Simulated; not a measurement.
**B₂H (doublet): wave-function methods side by side at distance B1–B2 = 1.376 Å, cc-pVTZ**

How much of the correlation energy of B₂H (doublet) does each wave-function method recover here?

The runs use an electronic-structure code, Gaussian basis; cc-pVTZ, core rule «outside noble gas», up to 2 orbitals frozen.

Plan: UHF; CCSD(T) on ROHF; CCSD(T) on UHF; BCCD(T) on ROHF; CCSDT(Q) on ROHF; CCSDT(Q) on UHF; CASSCF and MRCISD+Q, 3 electrons in 3 orbitals; CASSCF and NEVPT2, 3 electrons in 3 orbitals; CASSCF and MRCISD+Q, 7 electrons in 9 orbitals; CASSCF and NEVPT2, 7 electrons in 9 orbitals.

## (1) What is computed

The geometry derives from a PBE0/def2-TZVP stationary point (not a proven minimum). One bond is set to the value named and the two fragments are kept rigid.

3 atoms, charge 0, spin multiplicity 2.

Atoms are counted from 1 here; the program's logs count them from 0.

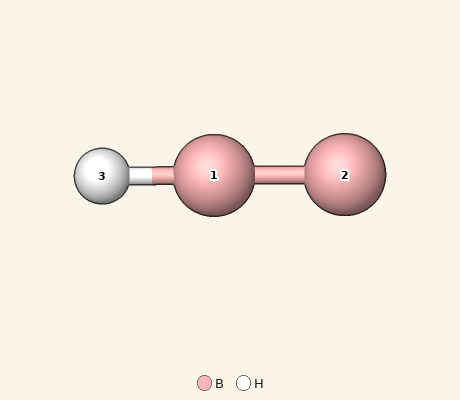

The geometry (boron pink, hydrogen white); atoms are numbered from 1 in the order of the file.

In the tables R marks a restricted open-shell determinant and U an unrestricted one; 'valence' is the active space of 7 electrons in 9 orbitals; 'pair' is the active space of 3 electrons in 3 orbitals; energies count from the table's Hartree-Fock row.

## (2) UHF

in.yaml

```yaml
crystal:
  periodic: [false, false, false]
  atoms:
    - {symbol: B, position_ang: [0.000000, 0.000000, 0.066185]}
    - {symbol: B, position_ang: [0.000000, 0.000000, -1.309815]}
    - {symbol: H, position_ang: [0.000000, 0.000000, 1.243629]}
basis:
  gaussian: {orbitals: cc-pVTZ}
magnetization: {spin_polarized: true, initial_magnetization: 1}
hamiltonian: {xc: hf}
output: {orbitals: {seedname: orbitals}}
```

Started as:

```bash
$ dft run in.yaml --threads 1 --pin off --events-out ev --progress --plain --max-ram 2816MiB --backend cpu
```

What it wrote:

```text
Functional definition: HF
  name "HF"
  cite "Fock, Z. Phys. 61, 126 (1930) doi:10.1007/BF01340294"
  parent pbe
  exchange = exact_x
  correlation = 0
566 factors; their error is unknown
mean field evaluation 1: about -1349.9367 eV, gradient 1.2e1 eV
mean field evaluation 2: about -1351.1760 eV, gradient 5.5e0 eV
mean field evaluation 4: about -1351.5792 eV, gradient 7.7e-1 eV
mean field evaluation 8: about -1351.6040 eV, gradient 2.2e-1 eV
mean field evaluation 16: about -1351.6416 eV, gradient 8.0e-3 eV
mean field evaluation 32: about -1351.9191 eV, gradient 1.8e0 eV
mean field evaluation 64: about -1354.0686 eV, gradient 2.2e-5 eV
mean field evaluation 96: about -1350.4709 eV, gradient 1.5e1 eV
mean field evaluation 128: about -1351.1761 eV, gradient 5.5e0 eV
mean field -1354.16658425 eV, -49.7647040840 hartree, gradient 6.0e-5 eV, S^2 1.765226; 5 other end points of the search recorded, 0 dependent functions left out
reference -1354.16658425 eV, -49.7647040840 hartree; 6, 5 occupied and 68, 69 virtual orbitals, 566 factors
Total energy: -1354.16658425 eV, -49.7647040840 hartree
```

Wall time 2.6 s (1 thread of AMD EPYC 7R13, shared host).

From the report: ⟨S²⟩ of the determinant 1.765 (pure doublet: 0.75). The determinant of HF (⟨S²⟩ 1.77) is far from a pure spin state, so its energy mixes those of several spin states; that is harmless only where they are near-degenerate.

## (3) CCSD(T) on ROHF

in.yaml, as its differences from that of step 2:

```diff
@@ -8,4 +8,3 @@
   gaussian: {orbitals: cc-pVTZ}
-magnetization: {spin_polarized: true, initial_magnetization: 1}
-hamiltonian: {xc: hf}
-output: {orbitals: {seedname: orbitals}}
+magnetization: {spin_polarized: false, initial_magnetization: 1}
+correlation: {method: ccsd_t, electrons: outside_noble_gas}
```

Launched as before.

What it wrote, cut to the lines that bear on the results:

```text
Functional definition: HF
  name "HF"
  cite "Fock, Z. Phys. 61, 126 (1930) doi:10.1007/BF01340294"
  parent pbe
[...]
429 factors; integrals over basis functions are off by at most 1.3e-3 eV
[...]
mean field -1352.97945782 eV, -49.7210779923 hartree, gradient 2.0e-6 eV, S^2 0.750000; 15 other end points of the search recorded, 0 dependent functions left out
[...]
determinant -1352.97945782 eV, -49.7210779923 hartree, with singles and doubles -1357.71482134 eV, -49.8950993921 hartree
determinant -1352.00607840 eV, -49.6853069586 hartree, with singles and doubles -1357.07554181 eV, -49.8716063026 hartree
determinant -1351.96960675 eV, -49.6839666501 hartree, with singles and doubles -1356.79394199 eV, -49.8612577002 hartree
determinant -1351.54502197 eV, -49.6683634473 hartree, with singles and doubles -1356.80733565 eV, -49.8617499083 hartree
[...]
determinant -1352.00607840 eV, -49.6853069586 hartree, with singles and doubles -1356.73972356 eV, -49.8592652095 hartree
determinant -1351.96960675 eV, -49.6839666501 hartree, with singles and doubles -1356.69222786 eV, -49.8575197749 hartree
determinant -1351.54502197 eV, -49.6683634473 hartree, with singles and doubles -1356.70642365 eV, -49.8580414606 hartree
[...]
unrestricted determinant -1354.16658740 eV, -49.7647042000 hartree, S^2 1.7652
2 core orbitals not correlated: weight in the atoms' cores, before any rotation towards them, 1.000 or more for the frozen orbitals, at most 0.000 for the correlated occupied ones
reference -1352.97945782 eV, -49.7210779923 hartree; 4, 3 occupied and 68, 69 virtual orbitals, 429 factors
second order -3.79156095 eV of doubles, -0.03075687 eV of singles
cycle   1  -4.64108168 eV  change   -5.8e-7 eV  update   5.5e-6
perturbative correction -0.20186014 eV, -0.0074182232 hartree
Total energy: -1357.82239964 eV, -49.8990528216 hartree
```

It took 18 s on 1 thread of AMD EPYC 7R13, shared host; peak memory 0.32 GiB.

From the report: correlation -4.8429 eV; T1 0.023; largest double amplitude 0.16.

## (4) CCSD(T) on UHF

in.yaml, as its differences from that of step 3:

```diff
@@ -8,3 +8,3 @@
   gaussian: {orbitals: cc-pVTZ}
-magnetization: {spin_polarized: false, initial_magnetization: 1}
+magnetization: {spin_polarized: true, initial_magnetization: 1}
 correlation: {method: ccsd_t, electrons: outside_noble_gas}
```

Same command.

What it wrote, cut to the lines that bear on the results:

```text
Functional definition: HF
  name "HF"
  cite "Fock, Z. Phys. 61, 126 (1930) doi:10.1007/BF01340294"
  parent pbe
[...]
429 factors; integrals over basis functions are off by at most 1.3e-3 eV
[...]
mean field -1354.16658740 eV, -49.7647042000 hartree, gradient 2.4e-6 eV, S^2 1.765226; 17 other end points of the search recorded, 0 dependent functions left out
determinant -1354.16658740 eV, -49.7647042000 hartree, with singles and doubles -1358.37924522 eV, -49.9195165191 hartree
determinant -1354.06857096 eV, -49.7611021621 hartree, with singles and doubles -1358.36773254 eV, -49.9190934360 hartree
determinant -1352.05204310 eV, -49.6869961300 hartree, with singles and doubles -1356.79283298 eV, -49.8612169447 hartree
determinant -1351.64163441 eV, -49.6719138890 hartree, with singles and doubles -1356.78725529 eV, -49.8610119686 hartree
determinant -1354.16658740 eV, -49.7647042000 hartree, with singles and doubles -1358.33991311 eV, -49.9180710909 hartree
determinant -1354.06857096 eV, -49.7611021621 hartree, with singles and doubles -1358.33112550 eV, -49.9177481523 hartree
2 core orbitals not correlated: weight in the atoms' cores, before any rotation towards them, 1.000 or more for the frozen orbitals, at most 0.000 for the correlated occupied ones
reference -1354.06857096 eV, -49.7611021621 hartree; 4, 3 occupied and 68, 69 virtual orbitals, 429 factors
second order -3.35369412 eV of doubles, -0.00000000 eV of singles
cycle   1  -4.26255481 eV  change   -2.6e-7 eV  update   4.2e-6
perturbative correction -0.30483386 eV, -0.0112024377 hartree
WARN: the results are in doubt because among natural orbitals the method converges to other amplitudes
Total energy: -1358.63595963 eV, -49.9289505997 hartree
In doubt: among natural orbitals the method converges to other amplitudes
```

Wall time 12 s (1 thread of AMD EPYC 7R13, shared host); peak memory 0.32 GiB.

From the report: ⟨S²⟩ of the determinant 1.765 (pure doublet: 0.75); correlation -4.5674 eV; T1 0.019; largest double amplitude 0.23. The determinant of CCSD(T) (⟨S²⟩ 1.77) is far from a pure spin state, so its energy mixes those of several spin states; high orders of coupled cluster remove much of that, low ones don't. The program marks this result as in doubt; its last lines say why.

## (5) BCCD(T) on ROHF

in.yaml, as its differences from that of step 4:

```diff
@@ -8,3 +8,3 @@
   gaussian: {orbitals: cc-pVTZ}
-magnetization: {spin_polarized: true, initial_magnetization: 1}
-correlation: {method: ccsd_t, electrons: outside_noble_gas}
+magnetization: {spin_polarized: false, initial_magnetization: 1}
+correlation: {method: bccd_t, electrons: outside_noble_gas}
```

Launched as before.

What it wrote, cut to the lines that bear on the results:

```text
Functional definition: HF
  name "HF"
  cite "Fock, Z. Phys. 61, 126 (1930) doi:10.1007/BF01340294"
  parent pbe
[...]
429 factors; integrals over basis functions are off by at most 1.3e-3 eV
[...]
mean field -1352.97945782 eV, -49.7210779923 hartree, gradient 2.0e-6 eV, S^2 0.750000; 15 other end points of the search recorded, 0 dependent functions left out
[...]
determinant -1352.97945782 eV, -49.7210779923 hartree, with singles and doubles -1357.71482134 eV, -49.8950993921 hartree
determinant -1352.00607840 eV, -49.6853069586 hartree, with singles and doubles -1357.07554181 eV, -49.8716063026 hartree
determinant -1351.96960675 eV, -49.6839666501 hartree, with singles and doubles -1356.79394199 eV, -49.8612577002 hartree
determinant -1351.54502197 eV, -49.6683634473 hartree, with singles and doubles -1356.80733565 eV, -49.8617499083 hartree
[...]
determinant -1352.00607840 eV, -49.6853069586 hartree, with singles and doubles -1356.73972356 eV, -49.8592652095 hartree
determinant -1351.96960675 eV, -49.6839666501 hartree, with singles and doubles -1356.69222786 eV, -49.8575197749 hartree
determinant -1351.54502197 eV, -49.6683634473 hartree, with singles and doubles -1356.70642365 eV, -49.8580414606 hartree
[...]
unrestricted determinant -1354.16658740 eV, -49.7647042000 hartree, S^2 1.7652
2 core orbitals not correlated: weight in the atoms' cores, before any rotation towards them, 1.000 or more for the frozen orbitals, at most 0.000 for the correlated occupied ones
reference -1352.97945782 eV, -49.7210779923 hartree; 4, 3 occupied and 68, 69 virtual orbitals, 429 factors
second order -3.79156095 eV of doubles, -0.03075687 eV of singles
cycle   1  -4.64145133 eV  change   -3.7e-4 eV  update   4.5e-3
[...]
cycle  16  -4.63920303 eV  change   -8.0e-8 eV  update   3.0e-6
perturbative correction -0.20366729 eV, -0.0074846347 hartree
Total energy: -1357.82232813 eV, -49.8990501938 hartree
```

Run time: 18 s. Hardware: 1 thread of AMD EPYC 7R13, shared host; peak memory 0.35 GiB.

From the report: correlation -4.8429 eV; largest double amplitude 0.16.

## (6) CCSDT(Q) on ROHF

in.yaml, as its differences from that of step 5:

```diff
@@ -9,2 +9,2 @@
 magnetization: {spin_polarized: false, initial_magnetization: 1}
-correlation: {method: bccd_t, electrons: outside_noble_gas}
+correlation: {method: ccsdt_q, electrons: outside_noble_gas}
```

Started as:

```bash
$ dft run in.yaml --threads 2 --pin off --events-out ev --progress --plain --max-ram 16896MiB --backend cuda --devices 0, --max-vram 18GiB
```

What it wrote, cut to the lines that bear on the results:

```text
Functional definition: HF
  name "HF"
  cite "Fock, Z. Phys. 61, 126 (1930) doi:10.1007/BF01340294"
  parent pbe
[...]
850 factors; integrals over basis functions are off by at most 2.1e-7 eV
[...]
mean field -1352.97946523 eV, -49.7210782646 hartree, gradient 4.7e-6 eV, S^2 0.750000; 15 other end points of the search recorded, 0 dependent functions left out
[...]
determinant -1352.97946523 eV, -49.7210782646 hartree, with singles and doubles -1357.71323525 eV, -49.8950411044 hartree
determinant -1352.00608553 eV, -49.6853072206 hartree, with singles and doubles -1357.09767507 eV, -49.8724196849 hartree
determinant -1351.96961352 eV, -49.6839668989 hartree, with singles and doubles -1356.79214751 eV, -49.8611917541 hartree
determinant -1351.54503145 eV, -49.6683637958 hartree, with singles and doubles -1356.80530751 eV, -49.8616753754 hartree
determinant -1352.97946523 eV, -49.7210782646 hartree, with singles and doubles -1357.62054421 eV, -49.8916347713 hartree
determinant -1352.00608553 eV, -49.6853072206 hartree, with singles and doubles -1356.73974264 eV, -49.8592659107 hartree
unrestricted determinant -1354.16659734 eV, -49.7647045650 hartree, S^2 1.7652
2 core orbitals not correlated: weight in the atoms' cores, before any rotation towards them, 1.000 or more for the frozen orbitals, at most 0.000 for the correlated occupied ones
reference -1352.97946523 eV, -49.7210782646 hartree; 4, 3 occupied and 68, 69 virtual orbitals, 850 factors
second order -3.79157673 eV of doubles, -0.03075692 eV of singles
cycle   1  -4.35000226 eV  change   -5.3e-1 eV  update   7.1e-2
[...]
cycle  27  -5.01204699 eV  change   -2.3e-7 eV  update   1.6e-7
perturbative correction -0.06369217 eV, -0.0023406439 hartree
WARN: these amplitudes may be one of several solutions (largest doubles amplitude 0.79, level shift 0.00 eV)
Total energy: -1358.05520438 eV, -49.9076082380 hartree
```

Wall time 7.5 s (1 × H100 (card shared with other runs) with 2 threads of AMD EPYC 7R13, shared host); peak host memory 0.85 GiB.

From the report: correlation -5.0757 eV; T1 0.023; largest double amplitude 0.79. The report flags that the cluster equations may have other roots.

## (7) CCSDT(Q) on UHF

in.yaml, as its differences from that of step 6:

```diff
@@ -8,3 +8,3 @@
   gaussian: {orbitals: cc-pVTZ}
-magnetization: {spin_polarized: false, initial_magnetization: 1}
+magnetization: {spin_polarized: true, initial_magnetization: 1}
 correlation: {method: ccsdt_q, electrons: outside_noble_gas}
```

The command is unchanged.

What it wrote, cut to the lines that bear on the results:

```text
Functional definition: HF
  name "HF"
  cite "Fock, Z. Phys. 61, 126 (1930) doi:10.1007/BF01340294"
  parent pbe
[...]
850 factors; integrals over basis functions are off by at most 2.1e-7 eV
[...]
mean field -1354.16659734 eV, -49.7647045650 hartree, gradient 2.5e-6 eV, S^2 1.765226; 19 other end points of the search recorded, 0 dependent functions left out
determinant -1354.16659734 eV, -49.7647045650 hartree, with singles and doubles -1358.37929888 eV, -49.9195184912 hartree
determinant -1354.06858066 eV, -49.7611025187 hartree, with singles and doubles -1358.36775836 eV, -49.9190943851 hartree
determinant -1352.05204992 eV, -49.6869963807 hartree, with singles and doubles -1356.79279534 eV, -49.8612155615 hartree
determinant -1351.64164397 eV, -49.6719142405 hartree, with singles and doubles -1356.78810969 eV, -49.8610433671 hartree
determinant -1354.16659734 eV, -49.7647045650 hartree, with singles and doubles -1358.33991274 eV, -49.9180710773 hartree
determinant -1354.06858066 eV, -49.7611025187 hartree, with singles and doubles -1358.33111949 eV, -49.9177479314 hartree
2 core orbitals not correlated: weight in the atoms' cores, before any rotation towards them, 1.000 or more for the frozen orbitals, at most 0.000 for the correlated occupied ones
reference -1354.06858066 eV, -49.7611025187 hartree; 4, 3 occupied and 68, 69 virtual orbitals, 850 factors
second order -3.35370225 eV of doubles, -0.00000000 eV of singles
cycle   1  -3.86230062 eV  change   -5.1e-1 eV  update   6.7e-2
[...]
cycle  28  -4.93827166 eV  change    8.4e-8 eV  update   1.1e-7
perturbative correction -0.16537008 eV, -0.0060772385 hartree
WARN: in the space of 8 natural orbitals, full CI finds another state of this spin 0.121 eV below this run's state, or below the method's energy where it doesn't find this run's state
WARN: the results are in doubt because among natural orbitals full CI differs from the method by +1.482 eV
Total energy: -1359.17222241 eV, -49.9486578935 hartree
In doubt: among natural orbitals full CI differs from the method by +1.482 eV
```

Run time: 7.5 s. Hardware: 1 × H100 (card shared with other runs) with 2 threads of AMD EPYC 7R13, shared host; peak host memory 0.87 GiB.

From the report: ⟨S²⟩ of the determinant 1.765 (pure doublet: 0.75); correlation -5.1036 eV; T1 0.032; largest double amplitude 0.78. The determinant of CCSDT(Q) (⟨S²⟩ 1.77) is far from a pure spin state, so its energy mixes those of several spin states; high orders of coupled cluster remove much of that, low ones don't. Mind the lines of doubt at the end of the log.

## (8) CASSCF and MRCISD+Q, 3 electrons in 3 orbitals

in.yaml, as its differences from that of step 7:

```diff
@@ -8,3 +8,3 @@
   gaussian: {orbitals: cc-pVTZ}
-magnetization: {spin_polarized: true, initial_magnetization: 1}
-correlation: {method: ccsdt_q, electrons: outside_noble_gas}
+magnetization: {spin_polarized: false, initial_magnetization: 1}
+correlation: {method: fic_mrcisd_q, electrons: outside_noble_gas, active_space: {window: {electrons: 3, orbitals: 3}}}
```

The command is unchanged.

What it wrote, cut to the lines that bear on the results:

```text
Functional definition: HF
  name "HF"
  cite "Fock, Z. Phys. 61, 126 (1930) doi:10.1007/BF01340294"
  parent pbe
[...]
429 factors; integrals over basis functions are off by at most 1.3e-3 eV
[...]
mean field -1352.97945782 eV, -49.7210779923 hartree, gradient 2.0e-6 eV, S^2 0.750000; 15 other end points of the search recorded, 0 dependent functions left out
reference -1352.97945782 eV, -49.7210779923 hartree; 6, 5 occupied and 68, 69 virtual orbitals, 429 factors
state -1353.60361550 eV, -49.7440153641 hartree
contracted CI cycle   1: correlation 0.00000000 eV, 0.0000000000 hartree, residual 1.71e1 eV
contracted CI cycle   2: correlation -3.88354916 eV, -0.1427177992 hartree, residual 2.69e0 eV
contracted CI cycle   3: correlation -4.00944653 eV, -0.1473444423 hartree, residual 8.21e-1 eV
contracted CI cycle   4: correlation -4.02448544 eV, -0.1478971121 hartree, residual 3.63e-1 eV
[...]
contracted CI cycle   6: correlation -3.93575819 eV, -0.1446364458 hartree, residual 2.58e-1 eV
contracted CI cycle   7: correlation -3.93764104 eV, -0.1447056391 hartree, residual 1.52e-1 eV
contracted CI cycle   8: correlation -3.93809566 eV, -0.1447223463 hartree, residual 5.51e-2 eV
contracted CI cycle   9: correlation -3.93815256 eV, -0.1447244372 hartree, residual 2.02e-2 eV
contracted CI cycle  10: correlation -3.93815997 eV, -0.1447247094 hartree, residual 7.62e-3 eV
contracted CI cycle  11: correlation -3.93816110 eV, -0.1447247509 hartree, residual 2.93e-3 eV
contracted CI cycle  12: correlation -3.93816127 eV, -0.1447247574 hartree, residual 1.25e-3 eV
state -1353.53402292 eV, -49.7414578840 hartree; corrected -1357.79912923 eV, -49.8981976499 hartree
state -1353.60361550 eV, -49.7440153641 hartree; corrected -1357.95982025 eV, -49.9041029361 hartree
the orbitals are reached from a further start. From the first start the search ends at -1353.53402292 eV, -49.7414578840 hartree
Total energy: -1357.95982025 eV, -49.9041029361 hartree
```

Wall time 2.6 s (1 × H100 (card shared with other runs) with 2 threads of AMD EPYC 7R13, shared host); peak host memory 0.83 GiB.

From the report: 5 determinants; active occupations 1.00, 1.00, 1.00.

## (9) CASSCF and NEVPT2, 3 electrons in 3 orbitals

in.yaml, as its differences from that of step 8:

```diff
@@ -9,2 +9,2 @@
 magnetization: {spin_polarized: false, initial_magnetization: 1}
-correlation: {method: fic_mrcisd_q, electrons: outside_noble_gas, active_space: {window: {electrons: 3, orbitals: 3}}}
+correlation: {method: sc_nevpt2, electrons: outside_noble_gas, active_space: {window: {electrons: 3, orbitals: 3}}}
```

Same command.

What it wrote, cut to the lines that bear on the results:

```text
Functional definition: HF
  name "HF"
  cite "Fock, Z. Phys. 61, 126 (1930) doi:10.1007/BF01340294"
  parent pbe
[...]
429 factors; integrals over basis functions are off by at most 1.3e-3 eV
[...]
mean field -1352.97945782 eV, -49.7210779923 hartree, gradient 2.0e-6 eV, S^2 0.750000; 15 other end points of the search recorded, 0 dependent functions left out
reference -1352.97945782 eV, -49.7210779923 hartree; 6, 5 occupied and 68, 69 virtual orbitals, 429 factors
state -1353.60361550 eV, -49.7440153641 hartree
state -1353.60361550 eV, -49.7440153641 hartree; corrected -1357.10575207 eV, -49.8727165092 hartree
state -1353.53402292 eV, -49.7414578840 hartree
state -1353.53402292 eV, -49.7414578840 hartree; corrected -1356.92123855 eV, -49.8659357626 hartree
state -1353.60361550 eV, -49.7440153641 hartree; corrected -1357.10575207 eV, -49.8727165092 hartree
the orbitals are reached from a further start. From the first start the search ends at -1353.53402292 eV, -49.7414578840 hartree
Total energy: -1357.10575207 eV, -49.8727165092 hartree
```

It took 2.4 s on 1 × H100 (card shared with other runs) with 2 threads of AMD EPYC 7R13, shared host; peak host memory 0.8 GiB.

From the report: 5 determinants; active occupations 1.00, 1.00, 1.00.

(Continued in part 2 of 2.)
